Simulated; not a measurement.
# Ru on the Al site in Al₂O₃: how the atoms around it move

Ru on the Al site in Al₂O₃, a crystal with space group R3̄c: charge state +1, in a supercell of 80 atoms. The atoms were relaxed with PBEsol.

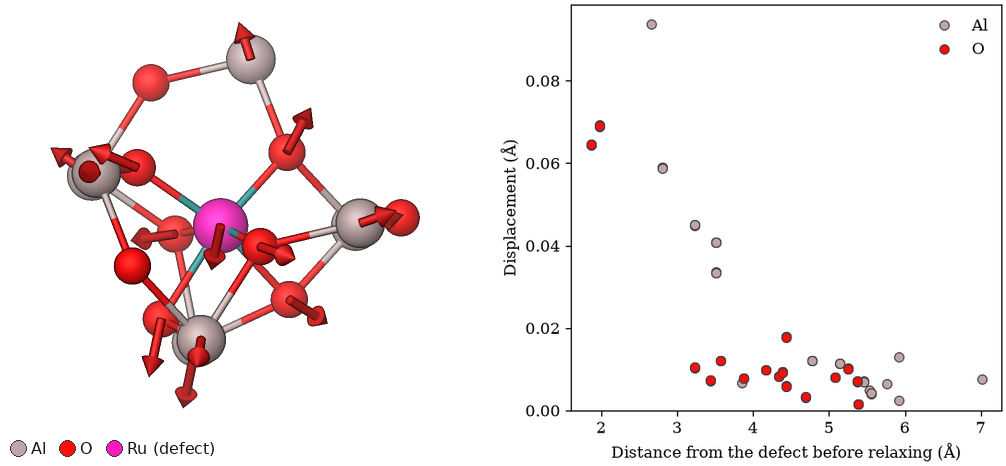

Left: the surroundings of the defect before relaxing, with arrows 16 times as long as the displacements. Right: how far each other atom moves.

The nearest neighbours of the Ru atom are six O. Their distance from it grows from 1.92 to 1.97 Å on average. The largest displacement of another atom is 0.09 Å; beyond 4.8 Å, half the shortest distance between a defect and its periodic image, no atom moves by more than 0.02 Å.

Measured cost: 61 s on 4 threads of Arm Neoverse V2, shared host (relaxation of atoms, PBEsol, Al31RuO48, 80 atoms, charge +1, k-mesh 1×1×1, cutoff 420 eV).
